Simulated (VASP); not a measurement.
# Ti2InC under strain, part 2 of 4

How does the pressure of Ti2InC answer to a change of volume? The bands are shown for each cell. All runs use r2SCAN. Left out of this account: 1 further run (fields: a reference on another mesh). The start is a computed cell from the Materials Project.

VASP 6.6.1; r2SCAN; plane waves and PAW (Ti_sv, In_d, C).

Still holding for the runs below: Spin-orbit coupling is off here; with elements this heavy it splits and shifts levels by tenths of an eV or more.

So far, pressure (GPa): step 2 (bands, cell as listed) 0.0530.

**3. Bands, volume times 1.04**

The cell is expanded evenly, with fractional positions held.

Input file INCAR:

```
SYSTEM = Ti2InC
PREC = Accurate
ENCUT = 520
EDIFF = 1E-06
NELM = 100
ISMEAR = -1
SIGMA = 0.05
LREAL = .FALSE.
ALGO = Normal
METAGGA = R2SCAN
LASPH = .TRUE.
NBANDS = 62
LORBIT = 11
LWAVE = .FALSE.
LCHARG = .FALSE.
KPAR = 8
```

Input file POSCAR:

```
Ti2InC
1.0
    3.1768522988      0.0000000000      0.0000000000
   -1.5884261493      2.7512347948      0.0000000000
    0.0000000000      0.0000000000     14.3164623598
Ti In C
4 2 2
Direct
    0.6666666700      0.3333333300      0.5787604700
    0.6666666700      0.3333333300      0.9212395300
    0.3333333300      0.6666666700      0.0787604700
    0.3333333300      0.6666666700      0.4212395300
    0.6666666700      0.3333333300      0.2500000000
    0.3333333300      0.6666666700      0.7500000000
    0.0000000000      0.0000000000      0.5000000000
    0.0000000000      0.0000000000      0.0000000000
```

Input file KPOINTS:

```
Automatic mesh
0
Gamma
11 11 3
0 0 0
```

Input file KPOINTS_OPT:

```
Line mode
12
Line-mode
Reciprocal
  0.00000000   0.00000000   0.00000000 GAMMA
  0.50000000   0.00000000   0.00000000 M

  0.50000000   0.00000000   0.00000000 M
  0.33333333   0.33333333   0.00000000 K

  0.33333333   0.33333333   0.00000000 K
  0.00000000   0.00000000   0.00000000 GAMMA

  0.00000000   0.00000000   0.00000000 GAMMA
  0.00000000   0.00000000   0.50000000 A

  0.00000000   0.00000000   0.50000000 A
  0.50000000   0.00000000   0.50000000 L

  0.50000000   0.00000000   0.50000000 L
  0.33333333   0.33333333   0.50000000 H

  0.33333333   0.33333333   0.50000000 H
  0.00000000   0.00000000   0.50000000 A

  0.50000000   0.00000000   0.50000000 L
  0.50000000   0.00000000   0.00000000 M

  0.33333333   0.33333333   0.00000000 K
  0.33333333   0.33333333   0.50000000 H
```

The projector-augmented-wave data sets are Ti_sv, In_d and C (PBE family, release 64).

Launch:

```
> mpirun -np 8 vasp_std
```

The program printed:

```text
[banner, memory and clock lines left out]
running    8 mpi-ranks, on    1 nodes
 distrk:  each k-point on    1 cores,    8 groups
 distr:  one band on    1 cores,    1 groups

 POSCAR found type information on POSCAR TiInC
 POSCAR found :  3 types and       8 ions
 [... a notice as in an earlier step ...]

 [... a notice as in an earlier step ...]

 LDA part: xc-table for (None), standard interpolation
 POSCAR, INCAR and KPOINTS ok, starting setup
 FFT: planning ... GRIDC
 FFT: planning ... GRID_SOFT
 FFT: planning ... GRID
 WAVECAR not read
 entering main loop
       N       E                     dE             d eps       ncg     rms          rms(c)
DAV:   1     0.106377226518E+04    0.10638E+04   -0.38608E+04  3968   0.181E+03
DAV:   2     0.352949639823E+02   -0.10285E+04   -0.98173E+03  3968   0.550E+02
DAV:   3    -0.131437617947E+03   -0.16673E+03   -0.15833E+03  4716   0.204E+02
DAV:   4    -0.155558893010E+03   -0.24121E+02   -0.23736E+02  6524   0.677E+01
DAV:   5    -0.157171021336E+03   -0.16121E+01   -0.16073E+01  6020   0.147E+01    0.310E+01
DAV:   6    -0.122307524368E+03    0.34863E+02   -0.61279E+01  5264   0.592E+01    0.848E+00
DAV:   7    -0.123061755310E+03   -0.75423E+00   -0.72308E+00  4756   0.134E+01    0.558E+00
DAV:   8    -0.123089951087E+03   -0.28196E-01   -0.75491E-01  5856   0.448E+00    0.253E+00
DAV:   9    -0.123115650659E+03   -0.25700E-01   -0.71956E-02  5524   0.136E+00    0.125E+00
DAV:  10    -0.123128643698E+03   -0.12993E-01   -0.35140E-02  5576   0.913E-01    0.258E-01
DAV:  11    -0.123129711571E+03   -0.10679E-02   -0.49421E-03  5904   0.350E-01    0.158E-01
DAV:  12    -0.123129824881E+03   -0.11331E-03   -0.55096E-04  6064   0.112E-01    0.890E-02
DAV:  13    -0.123129740851E+03    0.84030E-04   -0.13046E-04  5210   0.614E-02    0.238E-02
DAV:  14    -0.123129747913E+03   -0.70622E-05   -0.12203E-05  5338   0.209E-02    0.692E-03
DAV:  15    -0.123129750762E+03   -0.28489E-05   -0.24801E-06  3586   0.103E-02    0.481E-03
DAV:  16    -0.123129750960E+03   -0.19792E-06   -0.36074E-07  2374   0.548E-03
   1 F= -.12312975E+03 E0= -.12311888E+03  d E =-.217495E-01
 Start KPOINTS_OPT (optional k-point list driver)
k-point batch [1-32\108]
       N       E                     dE             ncg
DAV:   1     0.588714514171E+04   -0.70067E+05     3976
DAV:   2    -0.264597612653E+05   -0.32347E+05     3968
DAV:   3    -0.316318769078E+05   -0.51721E+04     4620
DAV:   4    -0.323818761207E+05   -0.75000E+03     6136
DAV:   5    -0.324354377150E+05   -0.53562E+02     5940
DAV:   6    -0.324375087148E+05   -0.20710E+01     6206
DAV:   7    -0.324375762847E+05   -0.67570E-01     6046
DAV:   8    -0.324375792633E+05   -0.29786E-02     6048
DAV:   9    -0.324375794418E+05   -0.17845E-03     5376
DAV:  10    -0.324375794473E+05   -0.54737E-05     3954
DAV:  11    -0.324375794478E+05   -0.56101E-06     2840
[...]
k-point batch [97-108\108]
       N       E                     dE             ncg
DAV:   1     0.468969003352E+05   -0.38895E+05     1494
DAV:   2     0.349663327262E+05   -0.11931E+05     1494
DAV:   3     0.330529806620E+05   -0.19134E+04     1684
DAV:   4     0.327817864542E+05   -0.27119E+03     2290
DAV:   5     0.327569614010E+05   -0.24825E+02     2322
DAV:   6     0.327557982418E+05   -0.11632E+01     2384
DAV:   7     0.327557595630E+05   -0.38679E-01     2312
DAV:   8     0.327557578429E+05   -0.17201E-02     2304
DAV:   9     0.327557577466E+05   -0.96276E-04     2098
DAV:  10     0.327557577425E+05   -0.40716E-05     1616
DAV:  11     0.327557577422E+05   -0.31307E-06     1140
```

The job ended after 2.5 min (8 MPI ranks of Intel Xeon 6975P-C (Granite Rapids), shared host; peak memory 4.2 GiB; 20 min of CPU time).

From OUTCAR (step 3):

```text
  LATTYP: Found a hexagonal cell.
 ALAT       =     3.1768522988
 C/A-ratio  =     4.5064929097

 Found     32 irreducible k-points:

   ENCUT  =  520.0 eV  38.22 Ry    6.18 a.u.   5.91  5.91 26.62*2*pi/ulx,y,z

   NELECT =      82.0000    total number of electrons

 E-fermi :   8.5559

 k-point     1 :       0.0000    0.0000    0.0000
  band No.  band energies     occupation
    ...
     34       5.8103      2.00000
     35       5.8103      2.00000
     36       5.8240      2.00000
     37       5.8240      2.00000
     38       6.6183      2.00000
     39       9.2185      0.00000
     40       9.2648      0.00000
     41       9.2648      0.00000
     42       9.2652      0.00000
     43       9.2652      0.00000
    ...

 k-point     2 :       0.0909    0.0000    0.0000
  band No.  band energies     occupation
    ...
     34       5.6180      2.00000
     35       5.8315      2.00000
     36       5.8434      2.00000
     37       6.1895      2.00000
     38       6.6850      2.00000
     39       9.0556      0.00009
     40       9.0819      0.00005
     41       9.1953      0.00001
     42       9.3465      0.00000
     43       9.3531      0.00000
    ...

  Total       -4.4473382     -4.4473382     -4.3534848     -0.0000000      0.0000000      0.0000000
  in kB      -56.9443112    -56.9443112    -55.7426002     -0.0000000      0.0000000      0.0000000
  external PRESSURE =     -56.5437408 kB  Pullay stress =       0.0000000 kB

  energy-cutoff  :      520.00
  volume of cell :      125.13
      direct lattice vectors                 reciprocal lattice vectors
     3.176852299  0.000000000  0.000000000     0.314776989  0.181736579  0.000000000
    -1.588426149  2.751234795  0.000000000     0.000000000  0.363473158  0.000000000
     0.000000000  0.000000000 14.316462360     0.000000000  0.000000000  0.069849658

 POSITION                                       TOTAL-FORCE (eV/Angst)
 -----------------------------------------------------------------------------------
      1.58843      0.91708      8.28580         0.000000     -0.000000     -0.349214
      1.58843      0.91708     13.18889         0.000000      0.000000      0.349214
     -0.00000      1.83416      1.12757        -0.000000     -0.000000     -0.349214
     -0.00000      1.83416      6.03066        -0.000000      0.000000      0.349214
      1.58843      0.91708      3.57912         0.000000     -0.000000      0.000000
     -0.00000      1.83416     10.73735        -0.000000      0.000000      0.000000
      0.00000      0.00000      7.15823         0.000000      0.000000      0.000000
      0.00000      0.00000      0.00000         0.000000      0.000000      0.000000
 -----------------------------------------------------------------------------------
    total drift:                               -0.000023      0.000013     -0.000000

  FREE ENERGIE OF THE ION-ELECTRON SYSTEM (eV)
  ---------------------------------------------------
  free  energy   TOTEN  =      -123.1297509596 eV

  energy  without entropy=     -123.1080014374  energy(sigma->0) =     -123.11887620

 total charge
# of ion       s       p       d       tot
------------------------------------------
    1        2.181   6.178   1.861  10.220
    2        2.181   6.178   1.861  10.220
    3        2.181   6.178   1.861  10.220
    4        2.181   6.178   1.861  10.220
    5        0.901   0.809   9.841  11.551
    6        0.901   0.809   9.841  11.551
    7        0.898   1.519   0.000   2.417
    8        0.898   1.519   0.000   2.417
--------------------------------------------------
tot         12.324  29.368  27.127  68.818

[... 4 parts as in an earlier step ...]

[... 7 further parts left out ...]
```

This step gave:

- SCF cycles: 16
- free energy (TOTEN): -123.1298 eV
- energy at zero smearing: -123.1189 eV
- Fermi energy: 8.556 eV
- pressure: -5.654 GPa

The electronic bands at the labelled points (eV, zero at the Fermi level; # counts the bands kept):

| point | #11 | #12 | #13 | #14 | #15 | #16 | #17 | #18 |
| --- | --- | --- | --- | --- | --- | --- | --- | --- |
| Γ | 0.66 | 0.71 | 0.71 | 0.71 | 0.71 | 0.79 | 1.54 | 1.54 |
| M | -1.35 | -1.25 | -1.00 | -0.98 | 1.75 | 1.96 | 1.99 | 2.22 |
| K | -1.12 | -0.99 | -0.98 | -0.98 | -0.10 | 1.17 | 1.35 | 1.35 |
| Γ | 0.66 | 0.71 | 0.71 | 0.71 | 0.71 | 0.79 | 1.54 | 1.54 |
| A | 0.71 | 0.71 | 0.71 | 0.71 | 0.74 | 0.74 | 1.57 | 1.57 |
| L | -1.30 | -1.30 | -0.99 | -0.99 | 1.88 | 1.88 | 2.07 | 2.07 |
| H | -1.19 | -1.19 | -0.90 | -0.90 | 0.51 | 0.51 | 1.21 | 1.21 |
| A | 0.71 | 0.71 | 0.71 | 0.71 | 0.74 | 0.74 | 1.57 | 1.57 |
| jump to L | -1.30 | -1.30 | -0.99 | -0.99 | 1.88 | 1.88 | 2.07 | 2.07 |
| M | -1.35 | -1.25 | -1.00 | -0.98 | 1.75 | 1.96 | 1.99 | 2.22 |
| jump to K | -1.12 | -0.99 | -0.98 | -0.98 | -0.10 | 1.17 | 1.35 | 1.35 |
| H | -1.19 | -1.19 | -0.90 | -0.90 | 0.51 | 0.51 | 1.21 | 1.21 |

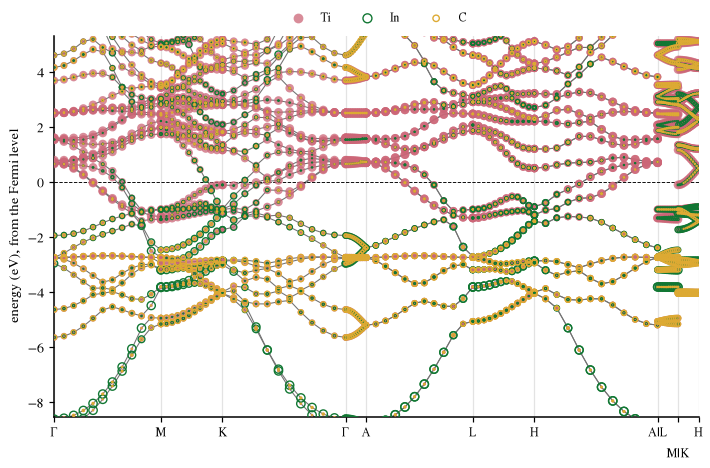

Electronic bands along the path; dots are coloured as in the legend, and their area grows with the weight.

Force by atom:

| atom | x (eV/Å) | y (eV/Å) | z (eV/Å) | size |
| --- | --- | --- | --- | --- |
| Ti1 | 0.000 | 0.000 | -0.349 | 0.349 |
| Ti2 | 0.000 | 0.000 | 0.349 | 0.349 |
| Ti3 | 0.000 | 0.000 | -0.349 | 0.349 |
| Ti4 | 0.000 | 0.000 | 0.349 | 0.349 |
| In5 | 0.000 | 0.000 | 0.000 | 0.000 |
| In6 | 0.000 | 0.000 | 0.000 | 0.000 |
| C7 | 0.000 | 0.000 | 0.000 | 0.000 |
| C8 | 0.000 | 0.000 | 0.000 | 0.000 |

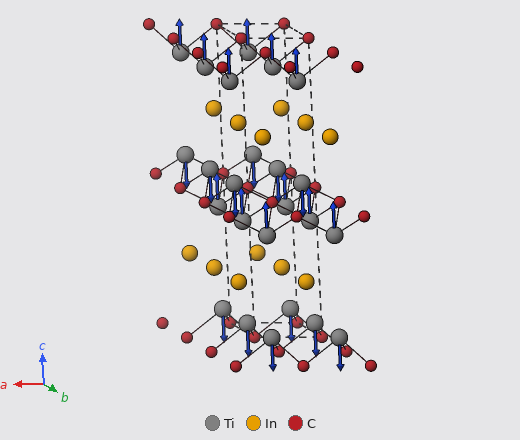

Force as arrows, the longest 0.349 eV/Å. Bonds to atoms that aren't drawn are left out. 2×3×1 cells are drawn. Some periodic images of atoms are drawn too.

 The pressure is -5.65 GPa.

**4. Bands, volume times 1.08**

The cell is expanded evenly, with fractional positions held.

INCAR is that of step 3.

POSCAR, as its differences from that of step 3:

```diff
@@ -2,5 +2,5 @@
 1.0
-    3.1768522988      0.0000000000      0.0000000000
-   -1.5884261493      2.7512347948      0.0000000000
-    0.0000000000      0.0000000000     14.3164623598
+    3.2170698885      0.0000000000      0.0000000000
+   -1.6085349442      2.7860642491      0.0000000000
+    0.0000000000      0.0000000000     14.4977026425
 Ti In C
```

KPOINTS is that of step 3.

KPOINTS_OPT is that of step 3.

Launch:

```
> mpirun -np 8 vasp_std
```

The program printed:

```text
[... set-up lines as in an earlier step ...]
 entering main loop
       N       E                     dE             d eps       ncg     rms          rms(c)
DAV:   1     0.105250704392E+04    0.10525E+04   -0.38640E+04  3968   0.179E+03
DAV:   2     0.357366090013E+02   -0.10168E+04   -0.97118E+03  3968   0.546E+02
DAV:   3    -0.131501640843E+03   -0.16724E+03   -0.15897E+03  4704   0.203E+02
DAV:   4    -0.155169496994E+03   -0.23668E+02   -0.23287E+02  6450   0.673E+01
DAV:   5    -0.156957830210E+03   -0.17883E+01   -0.17819E+01  6062   0.152E+01    0.297E+01
DAV:   6    -0.122153885927E+03    0.34804E+02   -0.63374E+01  5286   0.589E+01    0.845E+00
DAV:   7    -0.122839326553E+03   -0.68544E+00   -0.77503E+00  4724   0.139E+01    0.545E+00
DAV:   8    -0.122852444783E+03   -0.13118E-01   -0.82034E-01  5830   0.471E+00    0.245E+00
DAV:   9    -0.122877102770E+03   -0.24658E-01   -0.80786E-02  5494   0.139E+00    0.116E+00
DAV:  10    -0.122889715307E+03   -0.12613E-01   -0.32163E-02  5532   0.870E-01    0.282E-01
DAV:  11    -0.122890868816E+03   -0.11535E-02   -0.48323E-03  5866   0.350E-01    0.157E-01
DAV:  12    -0.122890962678E+03   -0.93862E-04   -0.48597E-04  6102   0.105E-01    0.887E-02
DAV:  13    -0.122890876143E+03    0.86535E-04   -0.15097E-04  5178   0.694E-02    0.202E-02
DAV:  14    -0.122890882407E+03   -0.62638E-05   -0.12647E-05  5284   0.215E-02    0.659E-03
DAV:  15    -0.122890884682E+03   -0.22748E-05   -0.20686E-06  3498   0.902E-03    0.438E-03
DAV:  16    -0.122890885398E+03   -0.71648E-06   -0.41993E-07  2392   0.499E-03
   1 F= -.12289089E+03 E0= -.12287957E+03  d E =-.226341E-01
 Start KPOINTS_OPT (optional k-point list driver)
k-point batch [1-32\108]
       N       E                     dE             ncg
DAV:   1     0.446800259054E+04   -0.70215E+05     3968
DAV:   2    -0.276567759795E+05   -0.32125E+05     3968
DAV:   3    -0.327320973758E+05   -0.50753E+04     4602
DAV:   4    -0.334852130193E+05   -0.75312E+03     6200
DAV:   5    -0.335416104964E+05   -0.56397E+02     5902
DAV:   6    -0.335438999387E+05   -0.22894E+01     6244
DAV:   7    -0.335439771751E+05   -0.77236E-01     5994
DAV:   8    -0.335439806447E+05   -0.34696E-02     6110
DAV:   9    -0.335439808539E+05   -0.20914E-03     5318
DAV:  10    -0.335439808600E+05   -0.60747E-05     4034
DAV:  11    -0.335439808605E+05   -0.56528E-06     2830
[...]
k-point batch [97-108\108]
       N       E                     dE             ncg
DAV:   1     0.461358367577E+05   -0.39125E+05     1488
DAV:   2     0.343168886125E+05   -0.11819E+05     1488
DAV:   3     0.324744982653E+05   -0.18424E+04     1696
DAV:   4     0.322189804097E+05   -0.25552E+03     2288
DAV:   5     0.321945100511E+05   -0.24470E+02     2298
DAV:   6     0.321934271434E+05   -0.10829E+01     2376
DAV:   7     0.321933874824E+05   -0.39661E-01     2320
DAV:   8     0.321933856679E+05   -0.18145E-02     2272
DAV:   9     0.321933855364E+05   -0.13152E-03     2144
DAV:  10     0.321933855322E+05   -0.41148E-05     1632
DAV:  11     0.321933855320E+05   -0.27208E-06     1168
```

Elapsed: 2.5 min, on 8 MPI ranks; peak memory 4.3 GiB; 20 min of CPU time.

OUTCAR, selected parts (step 4):

```text
  LATTYP: Found a hexagonal cell.
 ALAT       =     3.2170698885
 C/A-ratio  =     4.5064929097

 Found     32 irreducible k-points:

   ENCUT  =  520.0 eV  38.22 Ry    6.18 a.u.   5.98  5.98 26.96*2*pi/ulx,y,z

   NELECT =      82.0000    total number of electrons

 E-fermi :   8.1446

 k-point     1 :       0.0000    0.0000    0.0000
  band No.  band energies     occupation
    ...
     34       5.4883      2.00000
     35       5.4883      2.00000
     36       5.5009      2.00000
     37       5.5009      2.00000
     38       6.2739      2.00000
     39       8.7691      0.00001
     40       8.8209      0.00000
     41       8.8209      0.00000
     42       8.8217      0.00000
     43       8.8217      0.00000
    ...

 k-point     2 :       0.0909    0.0000    0.0000
  band No.  band energies     occupation
    ...
     34       5.2956      2.00000
     35       5.5066      2.00000
     36       5.5175      2.00000
     37       5.8285      2.00000
     38       6.3376      2.00000
     39       8.6233      0.00014
     40       8.6486      0.00008
     41       8.7494      0.00001
     42       8.8981      0.00000
     43       8.9048      0.00000
    ...

  Total       -8.3683295     -8.3683295     -8.3155195     -0.0000000     -0.0000000      0.0000000
  in kB     -103.1807176   -103.1807176   -102.5295746     -0.0000000     -0.0000000      0.0000000
  external PRESSURE =    -102.9636699 kB  Pullay stress =       0.0000000 kB

  energy-cutoff  :      520.00
  volume of cell :      129.94
      direct lattice vectors                 reciprocal lattice vectors
     3.217069889  0.000000000  0.000000000     0.310841864  0.179464634  0.000000000
    -1.608534944  2.786064249  0.000000000     0.000000000  0.358929267  0.000000000
     0.000000000  0.000000000 14.497702643     0.000000000  0.000000000  0.068976446

 POSITION                                       TOTAL-FORCE (eV/Angst)
 -----------------------------------------------------------------------------------
      1.60853      0.92869      8.39070        -0.000000      0.000000     -0.656157
      1.60853      0.92869     13.35586         0.000000      0.000000      0.656157
     -0.00000      1.85738      1.14185        -0.000000     -0.000000     -0.656157
     -0.00000      1.85738      6.10701         0.000000     -0.000000      0.656157
      1.60853      0.92869      3.62443        -0.000000      0.000000      0.000000
     -0.00000      1.85738     10.87328         0.000000     -0.000000      0.000000
      0.00000      0.00000      7.24885         0.000000      0.000000      0.000000
      0.00000      0.00000      0.00000         0.000000      0.000000      0.000000
 -----------------------------------------------------------------------------------
    total drift:                               -0.000023      0.000013     -0.000000

  FREE ENERGIE OF THE ION-ELECTRON SYSTEM (eV)
  ---------------------------------------------------
  free  energy   TOTEN  =      -122.8908853982 eV

  energy  without entropy=     -122.8682512691  energy(sigma->0) =     -122.87956833

 total charge
# of ion       s       p       d       tot
------------------------------------------
    1        2.174   6.163   1.833  10.170
    2        2.174   6.163   1.833  10.170
    3        2.174   6.163   1.833  10.170
    4        2.174   6.163   1.833  10.170
    5        0.898   0.777   9.838  11.514
    6        0.898   0.777   9.838  11.514
    7        0.893   1.495   0.000   2.388
    8        0.893   1.495   0.000   2.388
--------------------------------------------------
tot         12.280  29.197  27.009  68.487

[... 5 parts as in an earlier step ...]

[... 6 further parts left out ...]
```

This step gave:

```
free energy (TOTEN)     : -122.8909 eV
energy at zero smearing : -122.8796 eV
Fermi energy            : 8.145 eV
pressure                : -10.30 GPa
```

Electronic bands along the path, in eV, zero at the Fermi level; # counts the bands kept:

| point | #11 | #12 | #13 | #14 | #15 | #16 | #17 | #18 |
| --- | --- | --- | --- | --- | --- | --- | --- | --- |
| Γ | 0.62 | 0.68 | 0.68 | 0.68 | 0.68 | 0.76 | 1.46 | 1.46 |
| M | -1.30 | -1.19 | -0.97 | -0.95 | 1.65 | 1.86 | 1.88 | 2.10 |
| K | -1.10 | -0.95 | -0.95 | -0.93 | -0.09 | 1.11 | 1.26 | 1.26 |
| Γ | 0.62 | 0.68 | 0.68 | 0.68 | 0.68 | 0.76 | 1.46 | 1.46 |
| A | 0.68 | 0.68 | 0.68 | 0.68 | 0.70 | 0.70 | 1.49 | 1.49 |
| L | -1.25 | -1.25 | -0.95 | -0.95 | 1.77 | 1.77 | 1.96 | 1.96 |
| H | -1.16 | -1.16 | -0.87 | -0.87 | 0.49 | 0.49 | 1.13 | 1.13 |
| A | 0.68 | 0.68 | 0.68 | 0.68 | 0.70 | 0.70 | 1.49 | 1.49 |
| jump to L | -1.25 | -1.25 | -0.95 | -0.95 | 1.77 | 1.77 | 1.96 | 1.96 |
| M | -1.30 | -1.19 | -0.97 | -0.95 | 1.65 | 1.86 | 1.88 | 2.10 |
| jump to K | -1.10 | -0.95 | -0.95 | -0.93 | -0.09 | 1.11 | 1.26 | 1.26 |
| H | -1.16 | -1.16 | -0.87 | -0.87 | 0.49 | 0.49 | 1.13 | 1.13 |

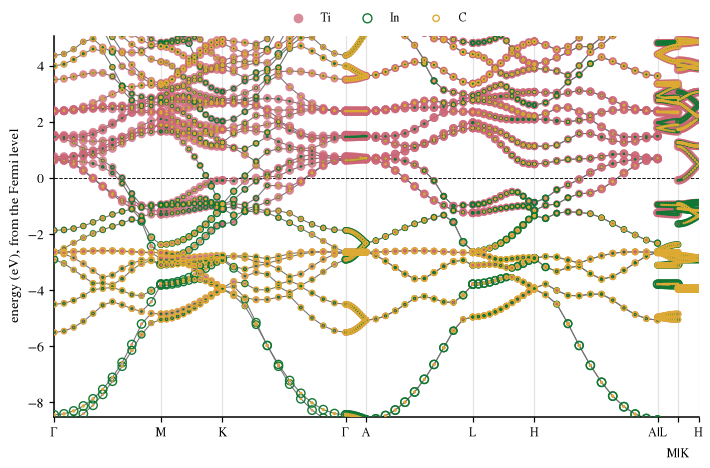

Electronic bands along the path; dots are coloured as in the legend, and their area grows with the weight.

Force by atom:

| atom | x (eV/Å) | y (eV/Å) | z (eV/Å) | size |
| --- | --- | --- | --- | --- |
| Ti1 | 0.000 | 0.000 | -0.656 | 0.656 |
| Ti2 | 0.000 | 0.000 | 0.656 | 0.656 |
| Ti3 | 0.000 | 0.000 | -0.656 | 0.656 |
| Ti4 | 0.000 | 0.000 | 0.656 | 0.656 |
| In5 | 0.000 | 0.000 | 0.000 | 0.000 |
| In6 | 0.000 | 0.000 | 0.000 | 0.000 |
| C7 | 0.000 | 0.000 | 0.000 | 0.000 |
| C8 | 0.000 | 0.000 | 0.000 | 0.000 |

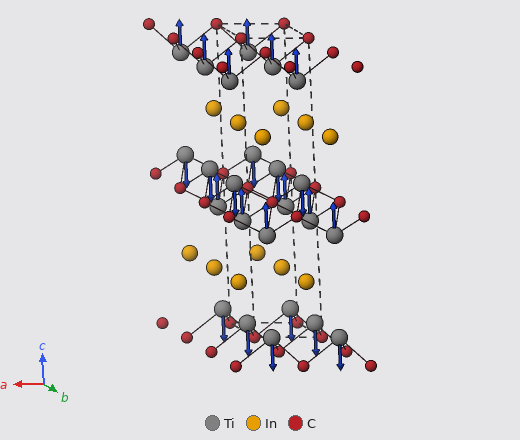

Force as arrows, the longest 0.656 eV/Å. Bonds to atoms that aren't drawn are left out. 2×3×1 cells are drawn. Some periodic images of atoms are drawn too.

 The pressure is -10.30 GPa.

(Part 2 of 4 ends here.)

[Lines on the potential files, build, host, timing and source positions are cut from VASP's logs without a mark.]

[Logs are printed without paths, hosts, clocks, repeated set-up lines and the standing remarks that a program may print on its own settings, such as how far it seeks lower states.]

[Hosts, paths, dates, database ids (printed as entryN), source tags and the programs' standing remarks are cut or masked in the printed files.]

[A measured line is paired with the nearest computed mode of its activity, which favours agreement.]

[In band tables of VASP the shares of atoms and orbitals are scaled to a sum of 1 inside the atoms' spheres.]
